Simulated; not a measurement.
# NO (nitric oxide): UPBE/def2-TZVPPD

Aim: the energy change on altering one bond length of NO (nitric oxide) at UPBE/def2-TZVPPD, from 2 runs. 

Program for the calculation: unnamed code.

37 further runs of the same task are left out: 37 set aside as unsound or not needed.

**What is known from experiment.**

Nitric oxide is a stable gaseous radical with a regular $^2\Pi$ ground state, the $^2\Pi_{1/2}$ component lying below $^2\Pi_{3/2}$ [1]. Its electric dipole moment is small, $0.15872 \pm 0.00002$ D, a value quoted from earlier work [1].

The rotational and fine-structure constants come from high-resolution spectroscopy, with $1\sigma$ uncertainties. A joint fit to several isotopologues gives $Y_{01} = 51111.1842 \pm 0.0011$ MHz for $^{14}$N$^{16}$O [1]. This Dunham coefficient is close to, but not identical with, the Born–Oppenheimer equilibrium rotational constant. The same fit gives an equilibrium spin-orbit constant of $3695477.03 \pm 0.21$ MHz [1]. For $^{14}$N$^{18}$O in its vibrational ground state, terahertz measurements at room temperature on gas enriched to 97% in $^{18}$O give $3691991.767 \pm 0.053$ MHz [1]. The two differ by about 3485 MHz, mostly because the second is averaged over zero-point vibration; a calculation at the equilibrium bond length is therefore better compared with the first.

The magnetic hyperfine constants of $^{14}$N, measured in $^{14}$N$^{18}$O ($v=0$), are $a = 84.214 \pm 0.039$ MHz for the nuclear spin-orbital term, $b_F = 22.425 \pm 0.14$ MHz for the Fermi contact term, and $c = -58.871 \pm 0.2$ MHz and $d = 112.585 \pm 0.011$ MHz for the dipolar terms [1]. For $^{17}$O, the joint fit gives $a = -173.0583 \pm 0.01$ MHz, $b_F = -35.460 \pm 0.11$ MHz, $c = 92.871 \pm 0.17$ MHz and $d = -206.1216 \pm 0.007$ MHz [1]. All four signs are reversed between the nuclei, as their magnetic moments have opposite signs.

The quadrupole coupling constants of $^{14}$N in $^{14}$N$^{18}$O are $eQq_1 = -1.837 \pm 0.027$ MHz (axial) and $eQq_2 = 23.76 \pm 0.74$ MHz (perpendicular) [1]. The corresponding $^{17}$O values are $-1.425 \pm 0.047$ MHz and $-30.02 \pm 1.6$ MHz [1].

At the nitrogen K-edge, the static soft X-ray absorption spectrum of the gas, recorded with a high-harmonic source, has a strong peak at 399.8 eV and weak peaks around 407.5 eV [2]. They are assigned, with the help of ab initio calculations, to excitation of a nitrogen 1s electron into the $2\pi$ orbital and into Rydberg orbitals, respectively [2]. The measured spectrum agrees well with a synchrotron reference [2].

Sources

[1] "Terahertz spectroscopy of N$^{18}$O and isotopic invariant fit of several nitric oxide isotopologs" (2014, arXiv:1412.4974)
[2] "Real-time observation of electronic, vibrational, and rotational dynamics in nitric oxide with attosecond soft X-ray pulses at 400 eV" (2019, arXiv:1904.10456)

The runs below aren't set against these values.

### Step 1. The structure to begin with

The species is NO (2 atoms), meant as a doublet with charge 0. SMILES: `[N]=O`. The shape is that of a PBE0-D4/def2-TZVP optimisation.

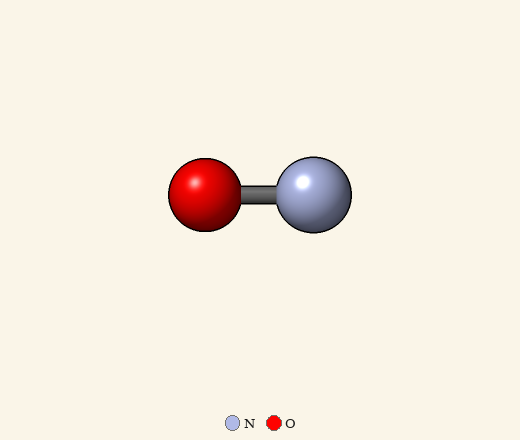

The structure, seen from a chosen angle (nitrogen light blue, oxygen red).

### Step 2. A single-point energy at UPBE/def2-TZVPPD

The input, job.yaml:

```yaml
crystal:
  periodic: [false, false, false]
  atoms:
    - {symbol: "N", position_ang: [-0.483620, 0.177030, -0.243990]}
    - {symbol: O, position_ang: [0.483620, -0.177030, 0.243990]}
basis:
  gaussian:
    orbitals: def2-TZVPPD.json
magnetization:
  spin_polarized: true
  initial_magnetization: 1
output:
  orbitals: {seedname: orbitals}
hamiltonian:
  xc: pbe
accuracy: high
```

The basis set def2-TZVPPD is read from a file made from the Basis Set Exchange's data (not shown).

Command:

```bash
$ dft run job.yaml --threads 1 --pin off --max-ram 3480MiB --events-out events.jsonl --progress --plain --runs-dir runs
```

Log:

```text
Warning: RAYON_NUM_THREADS=1 ignored (pool sized by the plan → 1); use --threads N
Functional definition: PBE
  name "PBE"
  parameter kappa = 0.804
  parameter beta = 0.06672455060314922
  exchange = pbe_x(kappa = kappa, mu = beta*pi^2/3)
  correlation = pbe_c(beta = beta)
1070 factors; integrals over basis functions are off by at most 3.5e-9 eV
mean field evaluation 1: about -3531.3591 eV, gradient 1.8e1 eV
mean field evaluation 2: about -3531.1471 eV, gradient 2.0e1 eV
mean field evaluation 4: about -3532.4737 eV, gradient 1.3e0 eV
mean field evaluation 8: about -3532.4806 eV, gradient 1.1e-2 eV
mean field evaluation 16: about -3532.4806 eV, gradient 1.2e-6 eV
mean field evaluation 32: about -3532.2789 eV, gradient 6.5e0 eV
mean field -3532.48063419 eV, -129.8162689051 hartree, gradient 1.2e-8 eV, S^2 0.751914; 2 other end points of the search recorded, 0 dependent functions left out
reference -3532.48063771 eV, -129.8162690344 hartree; 8, 7 occupied and 69, 70 virtual orbitals, 1070 factors
Total energy: -3532.48063771 eV, -129.8162690344 hartree
```

Wall time 3 s (1 thread of Arm Neoverse V1, shared host); peak memory 0.14 GiB.

### Step 3. The distorted shape at the same level

The input, molecule.yaml:

```yaml
crystal:
  periodic: [false, false, false]
  atoms:
    - {symbol: "N", position_ang: [-1.257450, 0.460292, -0.634393]}
    - {symbol: O, position_ang: [0.483620, -0.177030, 0.243990]}
basis:
  gaussian: {orbitals: def2-TZVPPD.json}
total_charge: 0
magnetization: {spin_polarized: true, initial_magnetization: 1}
hamiltonian: {xc: {name: PBE}}
accuracy: high
output: {orbitals: {seedname: orbitals}}
```

The basis set def2-TZVPPD is read from a file made from the Basis Set Exchange's data (not shown).

Command:

```bash
$ dft run molecule.yaml --threads 1 --pin off --max-ram 3480MiB --events-out events.jsonl --progress --plain --runs-dir runs
```

Log:

```text
Warning: RAYON_NUM_THREADS=1 ignored (pool sized by the plan → 1); use --threads N
Functional definition: PBE
  name "PBE"
  parameter kappa = 0.804
  parameter beta = 0.06672455060314922
  exchange = pbe_x(kappa = kappa, mu = beta*pi^2/3)
  correlation = pbe_c(beta = beta)
1034 factors; integrals over basis functions are off by at most 3.6e-9 eV
mean field evaluation 1: about -3508.7805 eV, gradient 6.0e1 eV
mean field evaluation 2: about -3280.4005 eV, gradient 1.6e2 eV
mean field evaluation 4: about -3476.6582 eV, gradient 1.0e2 eV
mean field evaluation 8: about -3526.1067 eV, gradient 2.9e-1 eV
mean field evaluation 16: about -3524.8603 eV, gradient 1.8e1 eV
mean field evaluation 32: about -3526.1084 eV, gradient 5.4e-6 eV
mean field evaluation 64: about -3524.9785 eV, gradient 1.3e0 eV
mean field -3526.10841192 eV, -129.5820940559 hartree, gradient 2.0e-8 eV, S^2 1.982091; 6 other end points of the search recorded, 0 dependent functions left out
reference -3526.10841547 eV, -129.5820941865 hartree; 8, 7 occupied and 69, 70 virtual orbitals, 1034 factors
Total energy: -3526.10841547 eV, -129.5820941865 hartree
```

Run time: 6 s. Hardware: 1 thread of Arm Neoverse V1, shared host; peak memory 0.15 GiB.

### Step 4. Results

At UPBE/def2-TZVPPD:

| quantity | value |
| --- | --- |
| first shape: total energy | -129.81627 Eh |
| first shape: HOMO energy (highest over α and β) | -4.36 eV |
| first shape: LUMO energy (lowest over α and β) | -4.09 eV |
| first shape: ⟨S²⟩ | 0.752 |
| distorted shape: total energy | -129.58209 Eh |
| distorted shape: HOMO energy (highest over α and β) | -7.19 eV |
| distorted shape: LUMO energy (lowest over α and β) | -6.23 eV |
| distorted shape: ⟨S²⟩ | 1.982 |
| energy change with the N1–O2 bond stretched from 1.140 to 2.052 Å | 6.372 eV |

**Reading.** With the N1–O2 bond stretched from 1.140 to 2.052 Å the energy rises by 6.37 eV (147 kcal/mol). The first shape isn't relaxed at this level, so the change isn't measured from a minimum. ⟨S²⟩ (distorted shape) is 1.98 where a pure doublet has 0.75: the reference is spin-contaminated.
